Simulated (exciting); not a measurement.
Two BSE runs for the I L₃ edge of TlI, space group Pm-3m. Run A: exciting, all-electron LAPW+lo, LDA, exchange and screened direct term (singlet BSE), 4×4×4 shifted k points, 27 conduction bands, |G+q| up to 3 bohr⁻¹ (2 in the exchange term), full RPA screening with nempty = 53, Lorentzian half width 1.54 eV. Run B has a fault in its input.

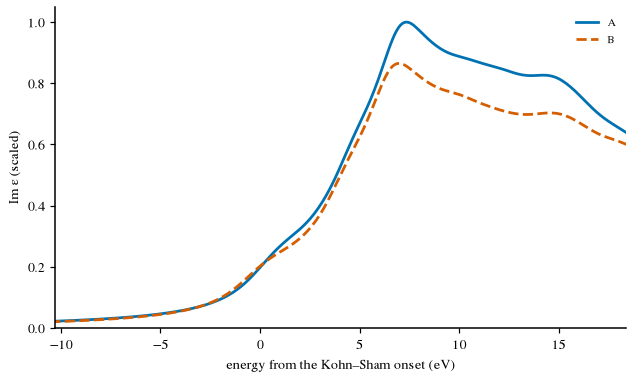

Energy from the Kohn–Sham onset, core level to the lowest empty state found on the meshes used; one zero for both, scaled to A's maximum.

The database entry behind the starting cell differs from later determinations by our own check (0.1 to 0.3 % short, probably kX units), so it need not match the best structure at ambient conditions.

Q: What most likely went wrong in run B?

The basis cutoff rgkmax is far too low (basis cutoff rgkmax from 7 to 4.5). Against run A the r.m.s. difference is 13 %. The highest maximum lies at 7.0 eV (0.86), against 7.4 eV (1.00). The first bright state moves from 0.16 to -0.51 eV. The lowest bare transition of this run lies at -0.47 eV, against 0.26. A small basis shifts bands and core levels against each other. Other settings could leave a like mark; this is the change that was made.

Wall times in the study that this comes from, which may hold more runs than are used here (exciting, LDA, LAPW, TlI, 2 atoms, k-mesh 4×4×4), all on 4 MPI ranks of Arm Neoverse N1, shared host:

| run | empty bands | runs | wall time |
| --- | --- | --- | --- |
| SCF | – | 2 | 39 to 44 s each |
| core-level BSE | 27 | 1 | 26 min |
| SCF (altered settings) | – | 1 | 32 s |
| core-level BSE (altered settings) | 27 | 1 | 24 min |

Each time is that of one step. Some steps read the files of earlier runs, which need not all be listed here.

[Hosts, paths, dates, database ids (printed as entryN), source tags and the programs' standing remarks are cut or masked in the printed files.]
